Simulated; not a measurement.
# ZrN+ (singlet): one geometry, many settings

Aim: run ZrN+ (singlet) at one geometry under a spread of methods and options, and see what each costs and gives.

The runs use an electronic-structure code, Gaussian basis; the settings change from run to run.

3 further runs of the same task are left out: 1 for a known fault of the program, 1 that didn't finish, 1 set aside as unsound or not needed. Runs told in other sessions of the task aren't counted.

## (1) What is computed

The geometry is a PBE0/def2-TZVP stationary point (not a proven minimum). No spin-orbit coupling is included. Elements past krypton take def2 core potentials.

2 atoms, charge 1, spin multiplicity 1.

Atoms are counted from 1 here; the program's logs count them from 0.

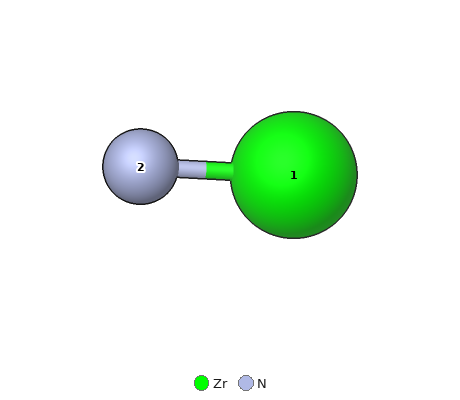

The structure; zirconium green, nitrogen light blue; atoms are numbered from 1 in the order of the file.

## (2) CCSD(T) on RHF/def2-SVP

in.yaml reads:

```yaml
crystal:
  periodic: [false, false, false]
  atoms:
    - {symbol: Zr, position_ang: [0.000000, 0.000000, 0.000000]}
    - {symbol: N, position_ang: [0.000000, 0.000000, 1.647000]}
basis:
  gaussian: {orbitals: def2-SVP}
total_charge: 1
magnetization: {spin_polarized: false}
correlation: {method: ccsd_t, electrons: valence}
output: {forces: true}
```

On the command line:

```console
$ dft run in.yaml --threads 1 --pin off --events-out ev --progress --plain --max-ram 2393MiB
```

Standard output (excerpt; [...] marks lines left out):

```text
Functional definition: HF
  name "HF"
  cite "Fock, Z. Phys. 61, 126 (1930) doi:10.1007/BF01340294"
  parent pbe
[...]
470 factors; integrals over basis functions are off by at most 9.9e-4 eV
[...]
mean field -2737.27177933 eV, -100.5928825011 hartree, gradient 1.5e-6 eV, S^2 0.000000; 1 other end points of the search recorded, 0 dependent functions left out
1 core orbitals not correlated: weight in the atoms' cores, before any rotation towards them, 1.000 or more for the frozen orbitals, at most 0.000 for the correlated occupied ones
reference -2737.27177933 eV, -100.5928825011 hartree; 8, 8 occupied and 36, 36 virtual orbitals, 470 factors
second order -11.35396321 eV of doubles, -0.00000000 eV of singles
cycle   1  -9.62994815 eV  change     1.7e0 eV  update   1.9e-1
[...]
cycle  14  -10.49306425 eV  change   -4.8e-6 eV  update   2.1e-6
perturbative correction -0.56762986 eV, -0.0208600125 hartree
[...]
Total energy: -2748.33247344 eV, -100.9993555123 hartree
Atom 0 at     0.000000     0.000000     0.000000 Å, force    -0.000000    -0.000000    -1.708129 eV/Å
Atom 1 at     0.000000     0.000000     1.647000 Å, force     0.000000     0.000000     1.708129 eV/Å
Dipole moment:     0.000000    -0.000000    -1.259399 e Å
```

It took 2.3 s on 1 thread of Arm Neoverse V2, shared host.

From the report: correlation -11.0607 eV; T1 0.025; largest double amplitude 0.07.

## (3) CCSD on RHF/def2-TZVPP

in.yaml reads:

```yaml
crystal:
  periodic: [false, false, false]
  atoms:
    - {symbol: Zr, position_ang: [0.000000, 0.000000, 0.000000]}
    - {symbol: N, position_ang: [0.000000, 0.000000, 1.647000]}
basis:
  gaussian: {orbitals: def2-TZVPP}
total_charge: 1
magnetization: {spin_polarized: false}
correlation: {method: ccsd, electrons: outside_noble_gas, diis_vectors: 12}
output: {forces: true}
```

Launched as before.

Standard output (excerpt; [...] marks lines left out):

```text
Functional definition: HF
  name "HF"
  cite "Fock, Z. Phys. 61, 126 (1930) doi:10.1007/BF01340294"
  parent pbe
[...]
578 factors; integrals over basis functions are off by at most 1.1e-3 eV
[...]
mean field -2739.48348428 eV, -100.6741611589 hartree, gradient 2.4e-6 eV, S^2 0.000000; 1 other end points of the search recorded, 0 dependent functions left out
5 core orbitals not correlated: weight in the atoms' cores, before any rotation towards them, 0.957 or more for the frozen orbitals, at most 0.034 for the correlated occupied ones
reference -2739.48348428 eV, -100.6741611589 hartree; 4, 4 occupied and 78, 78 virtual orbitals, 578 factors
second order -8.96881985 eV of doubles, -0.00000000 eV of singles
cycle   1  -7.32487897 eV  change     1.6e0 eV  update   1.7e-1
[...]
cycle  13  -8.04901223 eV  change   -7.1e-6 eV  update   2.5e-6
[...]
Total energy: -2747.53249651 eV, -100.9699569025 hartree
Atom 0 at     0.000000     0.000000     0.000000 Å, force    -0.000000    -0.000000    -0.778247 eV/Å
Atom 1 at     0.000000     0.000000     1.647000 Å, force     0.000000     0.000000     0.778247 eV/Å
Dipole moment:    -0.000000    -0.000000    -1.338900 e Å
```

It took 6.5 s on 1 thread of Arm Neoverse V2, shared host; peak memory 0.26 GiB.

From the report: correlation -8.0490 eV; T1 0.029; largest double amplitude 0.04.

## (4) CISD/def2-TZVPP

in.yaml reads:

```yaml
crystal:
  periodic: [false, false, false]
  atoms:
    - {symbol: Zr, position_ang: [0.000000, 0.000000, 0.000000]}
    - {symbol: N, position_ang: [0.000000, 0.000000, 1.647000]}
basis:
  gaussian: {orbitals: def2-TZVPP}
total_charge: 1
hamiltonian: {pseudopotentials: {relativity: scalar}}
correlation: {active_space: {ras: {orbitals: [4, 0, 78], electrons: 8, max_holes: 2, max_particles: 2}, fixed_orbitals: true}}
```

Same command.

Standard output:

```text
Functional definition: HF
  name "HF"
  cite "Fock, Z. Phys. 61, 126 (1930) doi:10.1007/BF01340294"
  parent pbe
  exchange = exact_x
  correlation = 0
578 factors; integrals over basis functions are off by at most 1.1e-3 eV
mean field evaluation 1: about -2709.6449 eV, gradient 1.2e2 eV
mean field evaluation 2: about -2709.6596 eV, gradient 1.2e2 eV
mean field evaluation 4: about -2737.5366 eV, gradient 3.0e1 eV
mean field evaluation 8: about -2740.2196 eV, gradient 1.0e0 eV
mean field evaluation 16: about -2740.2411 eV, gradient 2.7e-5 eV
mean field evaluation 32: about -2733.0339 eV, gradient 2.2e1 eV
mean field -2740.24109799 eV, -100.7020029491 hartree, gradient 2.4e-6 eV, S^2 0.000000; 1 other end points of the search recorded, 0 dependent functions left out
reference -2740.24109799 eV, -100.7020029491 hartree; 9, 9 occupied and 78, 78 virtual orbitals, 578 factors
state -2747.63947558 eV, -100.9738883105 hartree
Total energy: -2747.63947558 eV, -100.9738883105 hartree
Relativity: scalar
```

Run time: 3.5 s. Hardware: 1 thread of Arm Neoverse V2, shared host.

From the report: 34,535 determinants.

## (5) CCSD(T) on RHF/def2-TZVPP

in.yaml reads:

```yaml
crystal:
  periodic: [false, false, false]
  atoms:
    - {symbol: Zr, position_ang: [0.000000, 0.000000, 0.000000]}
    - {symbol: N, position_ang: [0.000000, 0.000000, 1.647000]}
basis:
  gaussian: {orbitals: def2-TZVPP}
total_charge: 1
magnetization: {spin_polarized: false}
correlation: {method: ccsd_t, electrons: outside_noble_gas, diis_vectors: 2}
accuracy: high
output: {forces: true}
```

Same command.

Standard output (excerpt; [...] marks lines left out):

```text
Functional definition: HF
  name "HF"
  cite "Fock, Z. Phys. 61, 126 (1930) doi:10.1007/BF01340294"
  parent pbe
[...]
1235 factors; integrals over basis functions are off by at most 3.6e-9 eV
[...]
mean field -2739.48348835 eV, -100.6741613082 hartree, gradient 3.0e-8 eV, S^2 0.000000; 1 other end points of the search recorded, 0 dependent functions left out
5 core orbitals not correlated: weight in the atoms' cores, before any rotation towards them, 0.957 or more for the frozen orbitals, at most 0.034 for the correlated occupied ones
reference -2739.48348835 eV, -100.6741613082 hartree; 4, 4 occupied and 78, 78 virtual orbitals, 1235 factors
second order -8.96882456 eV of doubles, -0.00000000 eV of singles
cycle   1  -7.32487177 eV  change     1.6e0 eV  update   1.7e-1
[...]
cycle  32  -8.04900604 eV  change  -3.3e-10 eV  update  3.4e-10
perturbative correction -0.55740388 eV, -0.0204842149 hartree
[...]
Total energy: -2748.08989827 eV, -100.9904410391 hartree
Atom 0 at     0.000000     0.000000     0.000000 Å, force     0.000000     0.000000    -1.762331 eV/Å
Atom 1 at     0.000000     0.000000     1.647000 Å, force    -0.000000    -0.000000     1.762331 eV/Å
Dipole moment:    -0.000000     0.000000    -1.313020 e Å
```

Run time: 21 s. Hardware: 1 thread of Arm Neoverse V2, shared host; peak memory 0.53 GiB.

From the report: correlation -8.6064 eV; T1 0.029; largest double amplitude 0.04.

## (6) CCSDT/def2-SVPD

in.yaml reads:

```yaml
crystal:
  periodic: [false, false, false]
  atoms:
    - {symbol: Zr, position_ang: [0.000000, 0.000000, 0.000000]}
    - {symbol: N, position_ang: [0.000000, 0.000000, 1.647000]}
basis:
  gaussian: {orbitals: def2-SVPD}
total_charge: 1
magnetization: {spin_polarized: false}
hamiltonian: {xc: {name: r2SCAN}, pseudopotentials: {relativity: scalar}}
correlation: {method: ccsdt, electrons: outside_noble_gas, diis_vectors: 2}
output: {forces: true}
```

The command is unchanged.

Standard output (excerpt; [...] marks lines left out):

```text
Functional definition: r2SCAN
  name "r2SCAN"
  cite "Furness, Kaplan, Ning, Perdew & Sun, J. Phys. Chem. Lett. 11, 8208 (2020) doi:10.1021/acs.jpclett.0c02405"
  cite "Furness, Kaplan, Ning, Perdew & Sun, J. Phys. Chem. Lett. 11, 9248 (2020) doi:10.1021/acs.jpclett.0c03077"
  parent r2scan
[...]
912 factors; integrals over basis functions are off by at most 1.9e-7 eV
[...]
a density is far from that of the atoms, so the factors are made again for it
960 factors; integrals over basis functions are off by at most 1.7e-7 eV
[...]
mean field -2759.79017883 eV, -101.4204184192 hartree, gradient 4.3e-7 eV, S^2 0.000000; 1 other end points of the search recorded, 0 dependent functions left out
5 core orbitals not correlated: weight in the atoms' cores, before any rotation towards them, 0.955 or more for the frozen orbitals, at most 0.037 for the correlated occupied ones
reference -2737.74828346 eV, -100.6103937047 hartree; 4, 4 occupied and 45, 45 virtual orbitals, 960 factors
second order -8.69195814 eV of doubles, -0.26852456 eV of singles
cycle   1  -6.50165900 eV  change     2.4e0 eV  update   2.3e-1
[...]
cycle  29  -7.93598117 eV  change    4.7e-7 eV  update   3.0e-7
[...]
Total energy: -2745.68426463 eV, -100.9020356335 hartree
Relativity: scalar
Atom 0 at     0.000000     0.000000     0.000000 Å, force    -0.000000    -0.000000    -2.256821 eV/Å
Atom 1 at     0.000000     0.000000     1.647000 Å, force     0.000000     0.000000     2.256821 eV/Å
Dipole moment:     0.000000    -0.000000    -1.298970 e Å
```

Wall time 48 s (1 thread of Arm Neoverse V2, shared host); peak memory 0.32 GiB.

From the report: correlation -7.9360 eV; T1 0.020; largest double amplitude 0.05. The orbitals are Kohn-Sham ones, so correlation energy and T1 don't compare with those on Hartree-Fock orbitals.

## (7) All runs side by side

```
                                               level         correlated  functions  energy (eV)   time
                             CCSD(T) on RHF/def2-SVP            valence         45   -2748.3325  2.3 s
                              CCSD on RHF/def2-TZVPP  outside noble gas         87   -2747.5325  6.5 s
                    CISD/def2-TZVPP (relativity set)  outside noble gas         87   -2747.6395  3.5 s
                           CCSD(T) on RHF/def2-TZVPP  outside noble gas         87   -2748.0899   21 s
CCSDT/def2-SVPD (on r2SCAN orbitals, relativity set)  outside noble gas         54   -2745.6843   48 s
```

## (8) Outcome

```
quantity                                                       value
    runs                                                           5
quickest                              CCSD(T) on RHF/def2-SVP, 2.3 s
 slowest  CCSDT/def2-SVPD (on r2SCAN orbitals, relativity set), 48 s
```

What this shows: Total energies in different bases, with other cores or another treatment of relativity can't be set against each other. CCSDT/def2-SVPD (on r2SCAN orbitals, relativity set) took 21 times as long as CCSD(T) on RHF/def2-SVP; the jobs differ in more than the method.
